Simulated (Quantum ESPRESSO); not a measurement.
# Strain and the band edges of RbCl

Aim: how do the band edges of RbCl move and split under small strains?

Main program and level: Quantum ESPRESSO 7.5; DFT PBEsol, scalar-relativistic, plane waves, PseudoDojo norm-conserving pseudopotentials.

The database entry behind the starting cell differs from later determinations by our own check (about 0.5 % short), so it need not match the best structure at ambient conditions.

### Step 1. The starting structure

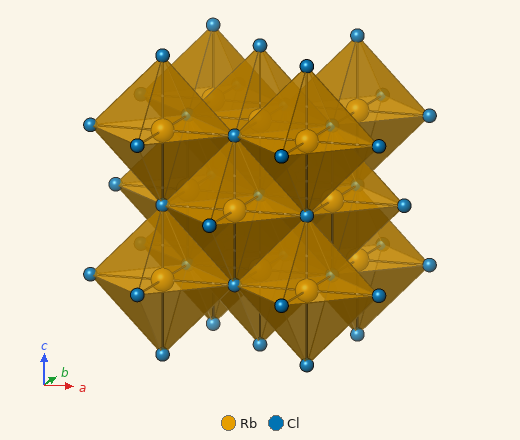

Start, viewed slightly off an axis; rubidium orange, chlorine blue. This picture shows the conventional cell, with its axes. Some periodic images of atoms are drawn too.

### Step 2. Ground state

The self-consistent density of the unstrained cell, on which its band runs build.

scf.in reads:

```
 &control
    calculation='scf',
    prefix='x',
    outdir='./tmp',
    pseudo_dir='./pseudo',
    tprnfor=.true.,
    tstress=.true.,
 /
 &system
    ibrav=0,
    nat=2,
    ntyp=2,
    ecutwfc=58.0,
    occupations='fixed',
    nbnd=10,
 /
 &electrons
    conv_thr=1.0d-12,
    mixing_beta=0.7,
    electron_maxstep=100,
 /
ATOMIC_SPECIES
 Rb     85.4678  Rb.upf
 Cl     35.4500  Cl.upf
CELL_PARAMETERS angstrom
     0.000000000    3.274000000    3.274000000
     3.274000000    0.000000000    3.274000000
     3.274000000    3.274000000    0.000000000
ATOMIC_POSITIONS crystal
 Rb     0.000000000   0.000000000   0.000000000
 Cl     0.500000000   0.500000000   0.500000000
K_POINTS automatic
 6 6 6 0 0 0
```

Started as:

```bash
$ OMP_NUM_THREADS=1 mpirun -n 4 pw.x -nk 4 -in scf.in > scf.out
```

Output:

```text
Program PWSCF v.7.5

     This program is part of the open-source Quantum ESPRESSO suite
     for quantum simulation of materials; please cite
         "P. Giannozzi et al., J. Phys.:Condens. Matter 21 395502 (2009);
         "P. Giannozzi et al., J. Phys.:Condens. Matter 29 465901 (2017);
         "P. Giannozzi et al., J. Chem. Phys. 152 154105 (2020);
     in publications or presentations arising from this work. More details at

     Message from routine setup:
[...]
Total force =     0.000000     Total SCF correction =     0.000000

     Computing stress (Cartesian axis) and pressure

          total   stress  (Ry/bohr**3)                   (kbar)     P=       -0.49
  -0.00000336   0.00000000   0.00000000           -0.49        0.00        0.00
  -0.00000000  -0.00000336   0.00000000           -0.00       -0.49        0.00
   0.00000000   0.00000000  -0.00000336            0.00        0.00       -0.49

     Writing all to output data dir ./tmp/x.save/ :
     XML data file, charge density, pseudopotentials, collected wavefunctions

   JOB DONE.
[key lines of the parts left out:]
!    total energy              =     -87.09085336 Ry
convergence has been achieved in  11 iterations
```

It took 4.9 s on 4 MPI ranks of Intel Xeon 6975P-C (Granite Rapids), shared host; peak memory 0.08 GiB; 18 s of CPU time.

Numbers from this step:

| Quantity | Value |
| --- | --- |
| free energy | -1184.9314 eV |
| energy per atom | -592.4657 eV |
| volume per atom | 35.09 Å³ |
| pressure | -0.04900 GPa |
| gap on the ground-state mesh | 4.890 eV |

At this level the gap is 4.89 eV on the k-mesh of the self-consistent run, which can miss the band edges.

### Step 3. Effective masses

Central differences along 13 directions give the curvature at each extremum. Two step lengths are used, which the caption names.

bands.in reads:

```
 &control
  verbosity = 'high'
    calculation='bands',
    prefix='x',
    outdir='./tmp',
    pseudo_dir='./pseudo',
 /
 &system
  nbnd = 16
    ibrav=0,
    nat=2,
    ntyp=2,
    ecutwfc=58.0,
    occupations='fixed',
 /
 &electrons
  diago_full_acc = .true.
  diago_thr_init = 1.0d-9
    conv_thr=1.0d-12,
    mixing_beta=0.7,
    electron_maxstep=100,
 /
ATOMIC_SPECIES
 Rb     85.4678  Rb.upf
 Cl     35.4500  Cl.upf
CELL_PARAMETERS angstrom
     0.000000000    3.274000000    3.274000000
     3.274000000    0.000000000    3.274000000
     3.274000000    3.274000000    0.000000000
ATOMIC_POSITIONS crystal
 Rb     0.000000000   0.000000000   0.000000000
 Cl     0.500000000   0.500000000   0.500000000
K_POINTS crystal
 106
   0.000000000  0.000000000  0.000000000 1
   0.000000000  0.004168586  0.004168586 1
   0.004168586  0.000000000  0.004168586 1
   0.004168586  0.004168586  0.000000000 1
   0.002947636  0.002947636  0.005895271 1
  -0.002947636  0.002947636  0.000000000 1
   0.002947636  0.005895271  0.002947636 1
  -0.002947636  0.000000000  0.002947636 1
      [... 98 more points cut here ...]
```

Started as:

```bash
$ OMP_NUM_THREADS=1 mpirun -n 4 pw.x -nk 4 -in bands.in > bands.out
```

Output:

```text
[banner, memory and clock lines left out]
Program PWSCF v.7.5

     Atomic positions and unit cell read from directory:
     ./tmp/x.save/

     Message from routine setup:
     using ibrav=0 with symmetry is DISCOURAGED, use correct ibrav instead

     G-vector sticks info

     bravais-lattice index     =            0
     lattice parameter (alat)  =       8.7497  a.u.
     unit-cell volume          =     473.6555 (a.u.)^3
     number of atoms/cell      =            2
     number of atomic types    =            2
     number of electrons       =        16.00
[...]
k = 0.0059-0.0000 0.0000 (  3527 PWs)   bands (ev):

   -22.7701 -10.9043  -6.8227  -6.8227  -6.8227   1.0768   1.0772   1.0772
[...]
k =-0.0000 0.0059 0.0000 (  3527 PWs)   bands (ev):

[...]
k =-0.0000-0.0000 0.0059 (  3527 PWs)   bands (ev):

[...]
[... levels at further points cut ...]
          k = 0.0128-0.0128-0.0128 (  3527 PWs)   bands (ev):

   -22.7700 -10.9045  -6.8228  -6.8228  -6.8226   1.0734   1.0759   1.0759
     5.9757   8.9792   8.9868   8.9868   9.9643   9.9643  13.0308  17.9072

     XML data file, pseudopotentials, collected wavefunctions
```

The job ended after 20 s (4 MPI ranks; peak memory 0.08 GiB; 78 s of CPU time).

This step gave:

* gap: 4.890 eV
* least direct gap at the extrema: 4.890 eV

Principal masses from central differences at 0.008 and 0.03 1/Å; none where several bands meet, where no mass tensor could be fitted or where the gap at the point is too small for a parabola; 0.04 and 0.08 1/Å away from Γ, extrapolated to zero step, since the plane-wave count jumps with k. Band extrema:

```
      band  point  k1  k2  k3  valleys in the zone  degeneracy  E - E_VBM (eV)  direct gap there (eV)  m1 (m_e)  m2 (m_e)  m3 (m_e)  DOS mass of one valley (m_e)  conductivity mass (m_e)  non-parabolicity (1/eV)
conduction      Γ   0   0   0                    1           1            4.89                   4.89     0.416     0.416     0.416                         0.416                    0.416                        -
   valence      Γ   0   0   0                    1           3               0                   4.89         -         -         -                             -                        -                        -
```

The refined gap is 4.890 eV, within a few meV of the value on the ground-state mesh. The valence top is threefold here, which spin–orbit coupling would split.

### Step 4. Ground state of the strained cell: uniform, +1 %

Uniform scaling of the cell gives the volume potentials and the stiffness against it.

The cell differs from the one that the last finished run ended in (a 4.630 → 4.676 Å, b 4.630 → 4.676 Å, c 4.630 → 4.676 Å).

Edit scf.in of step 2 so:

```diff
@@ -17,3 +17,3 @@
  &electrons
-    conv_thr=1.0d-12,
+    conv_thr=1.0d-10,
     mixing_beta=0.7,
@@ -25,5 +25,5 @@
 CELL_PARAMETERS angstrom
-     0.000000000    3.274000000    3.274000000
-     3.274000000    0.000000000    3.274000000
-     3.274000000    3.274000000    0.000000000
+     0.000000000    3.306740000    3.306740000
+     3.306740000    0.000000000    3.306740000
+     3.306740000    3.306740000    0.000000000
 ATOMIC_POSITIONS crystal
```

Started as:

```bash
$ OMP_NUM_THREADS=1 mpirun -n 4 pw.x -nk 4 -in scf.in > scf.out
```

Output:

```text
[banner, memory and clock lines left out]
Program PWSCF v.7.5

     Message from routine setup:
     using ibrav=0 with symmetry is DISCOURAGED, use correct ibrav instead

     G-vector sticks info

     bravais-lattice index     =            0
     lattice parameter (alat)  =       8.8372  a.u.
     unit-cell volume          =     488.0078 (a.u.)^3
     number of atoms/cell      =            2
     number of atomic types    =            2
     number of electrons       =        16.00
[...]
atom    2 type  2   force =    -0.00000000   -0.00000000    0.00000000

     Total force =     0.000000     Total SCF correction =     0.000000

     Computing stress (Cartesian axis) and pressure

          total   stress  (Ry/bohr**3)                   (kbar)     P=       -5.00
  -0.00003400  -0.00000000  -0.00000000           -5.00       -0.00       -0.00
  -0.00000000  -0.00003400  -0.00000000           -0.00       -5.00       -0.00
  -0.00000000  -0.00000000  -0.00003400           -0.00       -0.00       -5.00

     XML data file, charge density, pseudopotentials, collected wavefunctions
[key lines of the parts left out:]
!    total energy              =     -87.09059321 Ry
convergence has been achieved in   9 iterations
```

Elapsed: 4.8 s, on 4 MPI ranks; peak memory 0.31 GiB; 18 s of CPU time.

The run ends at a pressure of -0.50 GPa.

### Step 5. Strained cell: uniform, +1 %

The levels at the band extrema in this cell.

bands.in reads:

```
 &control
  verbosity = 'high'
    calculation='bands',
    prefix='x',
    outdir='./tmp',
    pseudo_dir='./pseudo',
 /
 &system
  nbnd = 16
    ibrav=0,
    nat=2,
    ntyp=2,
    ecutwfc=58.0,
    occupations='fixed',
 /
 &electrons
  diago_full_acc = .true.
  diago_thr_init = 1.0d-9
    conv_thr=1.0d-10,
    mixing_beta=0.7,
    electron_maxstep=100,
 /
ATOMIC_SPECIES
 Rb     85.4678  Rb.upf
 Cl     35.4500  Cl.upf
CELL_PARAMETERS angstrom
     0.000000000    3.306740000    3.306740000
     3.306740000    0.000000000    3.306740000
     3.306740000    3.306740000    0.000000000
ATOMIC_POSITIONS crystal
 Rb     0.000000000   0.000000000   0.000000000
 Cl     0.500000000   0.500000000   0.500000000
K_POINTS crystal
 2
   0.000000000  0.000000000  0.000000000 1
   0.000000000  0.000000000  0.000000000 1
```

Started as:

```bash
$ OMP_NUM_THREADS=1 mpirun -n 4 pw.x -nk 4 -in bands.in > bands.out
```

Output:

```text
[banner, memory and clock lines left out]
Program PWSCF v.7.5

     Atomic positions and unit cell read from directory:
     ./tmp/x.save/

     Message from routine setup:
     using ibrav=0 with symmetry is DISCOURAGED, use correct ibrav instead

     Message from routine divide_et_impera:
     suboptimal parallelization: some nodes have no k-points

     G-vector sticks info

     bravais-lattice index     =            0
     lattice parameter (alat)  =       8.8372  a.u.
     unit-cell volume          =     488.0078 (a.u.)^3
     number of atoms/cell      =            2
[...]
Band Structure Calculation
     Davidson diagonalization with overlap

     Computing kpt #:     1  of     1 on this pool

     ethr =  1.00E-09,  avg # of iterations = 36.0

     End of band structure calculation

          k = 0.0000 0.0000 0.0000 (  3695 PWs)   bands (ev):

   -23.0385 -11.0739  -7.0907  -7.0907  -7.0907   0.8803   0.8803   0.8803
     5.6843   8.7722   8.7722   8.7722   9.7273   9.7273  12.7375  17.5406

          k = 0.0000 0.0000 0.0000 (  3695 PWs)   bands (ev):

   -23.0385 -11.0739  -7.0907  -7.0907  -7.0907   0.8803   0.8803   0.8803
     5.6843   8.7722   8.7722   8.7722   9.7273   9.7273  12.7375  17.5406

     XML data file, pseudopotentials, collected wavefunctions
```

Run time: 1.7 s. Hardware: 4 MPI ranks; peak memory 0.31 GiB.

From the highest filled level of the list; bands 1 to 8 are filled. Levels at the listed points:

```
k1  k2  k3  band 6 (eV)  band 7 (eV)  band 8 (eV)  band 9 (eV)  band 10 (eV)  band 11 (eV)
 0   0   0            0            0            0        4.804         7.892         7.892
 0   0   0            0            0            0        4.804         7.892         7.892
```

### Step 6. Ground state of the strained cell: uniform, -1 %

The opposite sign, so that central differences cancel the even orders.

The cell differs from the one that the last finished run ended in (a 4.676 → 4.584 Å, b 4.676 → 4.584 Å, c 4.676 → 4.584 Å).

Edit scf.in of step 4 so:

```diff
@@ -25,5 +25,5 @@
 CELL_PARAMETERS angstrom
-     0.000000000    3.306740000    3.306740000
-     3.306740000    0.000000000    3.306740000
-     3.306740000    3.306740000    0.000000000
+     0.000000000    3.241260000    3.241260000
+     3.241260000    0.000000000    3.241260000
+     3.241260000    3.241260000    0.000000000
 ATOMIC_POSITIONS crystal
```

Started as:

```bash
$ OMP_NUM_THREADS=1 mpirun -n 4 pw.x -nk 4 -in scf.in > scf.out
```

Output:

```text
[banner, memory and clock lines left out]
Program PWSCF v.7.5

     Message from routine setup:
     using ibrav=0 with symmetry is DISCOURAGED, use correct ibrav instead

     G-vector sticks info

     bravais-lattice index     =            0
     lattice parameter (alat)  =       8.6622  a.u.
     unit-cell volume          =     459.5875 (a.u.)^3
     number of atoms/cell      =            2
     number of atomic types    =            2
     number of electrons       =        16.00
[...]
atom    2 type  2   force =    -0.00000000   -0.00000000    0.00000000

     Total force =     0.000000     Total SCF correction =     0.000000

     Computing stress (Cartesian axis) and pressure

          total   stress  (Ry/bohr**3)                   (kbar)     P=        4.83
   0.00003281   0.00000000  -0.00000000            4.83        0.00       -0.00
   0.00000000   0.00003281  -0.00000000            0.00        4.83       -0.00
  -0.00000000  -0.00000000   0.00003281           -0.00       -0.00        4.83

     XML data file, charge density, pseudopotentials, collected wavefunctions
[key lines of the parts left out:]
!    total energy              =     -87.09063846 Ry
convergence has been achieved in   9 iterations
```

The job ended after 4.1 s (4 MPI ranks; peak memory 0.31 GiB).

The run ends at a pressure of 0.48 GPa.

### Step 7. Strained cell: uniform, -1 %

Edit bands.in of step 5 so:

```diff
@@ -26,5 +26,5 @@
 CELL_PARAMETERS angstrom
-     0.000000000    3.306740000    3.306740000
-     3.306740000    0.000000000    3.306740000
-     3.306740000    3.306740000    0.000000000
+     0.000000000    3.241260000    3.241260000
+     3.241260000    0.000000000    3.241260000
+     3.241260000    3.241260000    0.000000000
 ATOMIC_POSITIONS crystal
```

Started as:

```bash
$ OMP_NUM_THREADS=1 mpirun -n 4 pw.x -nk 4 -in bands.in > bands.out
```

Output:

```text
[banner, memory and clock lines left out]
Program PWSCF v.7.5

     Atomic positions and unit cell read from directory:
     ./tmp/x.save/

     Message from routine setup:
     using ibrav=0 with symmetry is DISCOURAGED, use correct ibrav instead

     Message from routine divide_et_impera:
     suboptimal parallelization: some nodes have no k-points

     G-vector sticks info

     bravais-lattice index     =            0
     lattice parameter (alat)  =       8.6622  a.u.
     unit-cell volume          =     459.5875 (a.u.)^3
     number of atoms/cell      =            2
[...]
Band Structure Calculation
     Davidson diagonalization with overlap

     Computing kpt #:     1  of     1 on this pool

     ethr =  1.00E-09,  avg # of iterations = 34.0

     End of band structure calculation

          k = 0.0000 0.0000 0.0000 (  3479 PWs)   bands (ev):

   -22.4933 -10.7258  -6.5461  -6.5461  -6.5461   1.2848   1.2848   1.2848
     6.2652   9.2001   9.2001   9.2001  10.1989  10.1989  13.3044  18.3714

          k = 0.0000 0.0000 0.0000 (  3479 PWs)   bands (ev):

   -22.4933 -10.7258  -6.5461  -6.5461  -6.5461   1.2848   1.2848   1.2848
     6.2652   9.2001   9.2001   9.2001  10.1989  10.1989  13.3044  18.3714

     XML data file, pseudopotentials, collected wavefunctions
```

The job ended after 1.7 s (4 MPI ranks; peak memory 0.31 GiB).

From the highest filled level of the list; bands 1 to 8 are filled. Levels at the listed points:

```
k1  k2  k3  band 6 (eV)  band 7 (eV)  band 8 (eV)  band 9 (eV)  band 10 (eV)  band 11 (eV)
 0   0   0            0            0            0        4.981         7.915         7.915
 0   0   0            0            0            0        4.981         7.915         7.915
```

### Step 8. Ground state of the strained cell: along z, +1 %

A stretch along z lowers the symmetry: it can split degenerate edges and shift valleys on the z axis against those on x and y.

The cell differs from the one that the last finished run ended in (a 4.584 → 4.653 Å, b 4.584 → 4.653 Å, c 4.584 → 4.630 Å, γ 60.0 → 59.7°).

Edit scf.in of step 6 so:

```diff
@@ -25,5 +25,5 @@
 CELL_PARAMETERS angstrom
-     0.000000000    3.241260000    3.241260000
-     3.241260000    0.000000000    3.241260000
-     3.241260000    3.241260000    0.000000000
+     0.000000000    3.274000000    3.306740000
+     3.274000000    0.000000000    3.306740000
+     3.274000000    3.274000000    0.000000000
 ATOMIC_POSITIONS crystal
```

Started as:

```bash
$ OMP_NUM_THREADS=1 mpirun -n 4 pw.x -nk 4 -in scf.in > scf.out
```

Output:

```text
[banner, memory and clock lines left out]
Program PWSCF v.7.5

     Message from routine setup:
     using ibrav=0 with symmetry is DISCOURAGED, use correct ibrav instead

     G-vector sticks info

     bravais-lattice index     =            0
     lattice parameter (alat)  =       8.7935  a.u.
     unit-cell volume          =     478.3921 (a.u.)^3
     number of atoms/cell      =            2
     number of atomic types    =            2
     number of electrons       =        16.00
[...]
atom    2 type  2   force =     0.00000000    0.00000000   -0.00000000

     Total force =     0.000000     Total SCF correction =     0.000000

     Computing stress (Cartesian axis) and pressure

          total   stress  (Ry/bohr**3)                   (kbar)     P=       -2.02
  -0.00000690   0.00000000  -0.00000000           -1.01        0.00       -0.00
   0.00000000  -0.00000690   0.00000000            0.00       -1.01        0.00
  -0.00000000   0.00000000  -0.00002747           -0.00        0.00       -4.04

     XML data file, charge density, pseudopotentials, collected wavefunctions
[key lines of the parts left out:]
!    total energy              =     -87.09078388 Ry
convergence has been achieved in   9 iterations
```

It took 7 s on 4 MPI ranks; peak memory 0.31 GiB; 27 s of CPU time.

The run ends at a pressure of -0.20 GPa.

### Step 9. Strained cell: along z, +1 %

Edit bands.in of step 7 so:

```diff
@@ -26,5 +26,5 @@
 CELL_PARAMETERS angstrom
-     0.000000000    3.241260000    3.241260000
-     3.241260000    0.000000000    3.241260000
-     3.241260000    3.241260000    0.000000000
+     0.000000000    3.274000000    3.306740000
+     3.274000000    0.000000000    3.306740000
+     3.274000000    3.274000000    0.000000000
 ATOMIC_POSITIONS crystal
```

Started as:

```bash
$ OMP_NUM_THREADS=1 mpirun -n 4 pw.x -nk 4 -in bands.in > bands.out
```

Output:

```text
[banner, memory and clock lines left out]
Program PWSCF v.7.5

     Atomic positions and unit cell read from directory:
     ./tmp/x.save/

     Message from routine setup:
     using ibrav=0 with symmetry is DISCOURAGED, use correct ibrav instead

     Message from routine divide_et_impera:
     suboptimal parallelization: some nodes have no k-points

     G-vector sticks info

     bravais-lattice index     =            0
     lattice parameter (alat)  =       8.7935  a.u.
     unit-cell volume          =     478.3921 (a.u.)^3
     number of atoms/cell      =            2
[...]
Band Structure Calculation
     Davidson diagonalization with overlap

     Computing kpt #:     1  of     1 on this pool

     ethr =  1.00E-09,  avg # of iterations = 49.0

     End of band structure calculation

          k = 0.0000 0.0000 0.0000 (  3575 PWs)   bands (ev):

   -22.8599 -10.9616  -6.9132  -6.9132  -6.9114   1.0022   1.0151   1.0151
     5.8715   8.8694   8.9336   8.9336   9.8546   9.9088  12.9233  17.7743

          k = 0.0000 0.0000 0.0000 (  3575 PWs)   bands (ev):

   -22.8599 -10.9616  -6.9132  -6.9132  -6.9114   1.0022   1.0151   1.0151
     5.8715   8.8694   8.9336   8.9336   9.8546   9.9088  12.9233  17.7743

     XML data file, pseudopotentials, collected wavefunctions
```

Elapsed: 1.8 s, on 4 MPI ranks; peak memory 0.31 GiB; 5.8 s of CPU time.

From the highest filled level of the list; bands 1 to 8 are filled. Levels at the listed points:

```
k1  k2  k3  band 6 (eV)  band 7 (eV)  band 8 (eV)  band 9 (eV)  band 10 (eV)  band 11 (eV)
 0   0   0      -0.0129            0            0        4.856         7.854         7.919
 0   0   0      -0.0129            0            0        4.856         7.854         7.919
```

(Part 1 of 2 ends here.)

[Launcher and loader lines and one remark on files are left out of these logs.]

[Logs are printed without paths, hosts, clocks, repeated set-up lines and the standing remarks that a program may print on its own settings, such as how far it seeks lower states.]

[Hosts, paths, dates, database ids (printed as entryN), source tags and the programs' standing remarks are cut or masked in the printed files.]
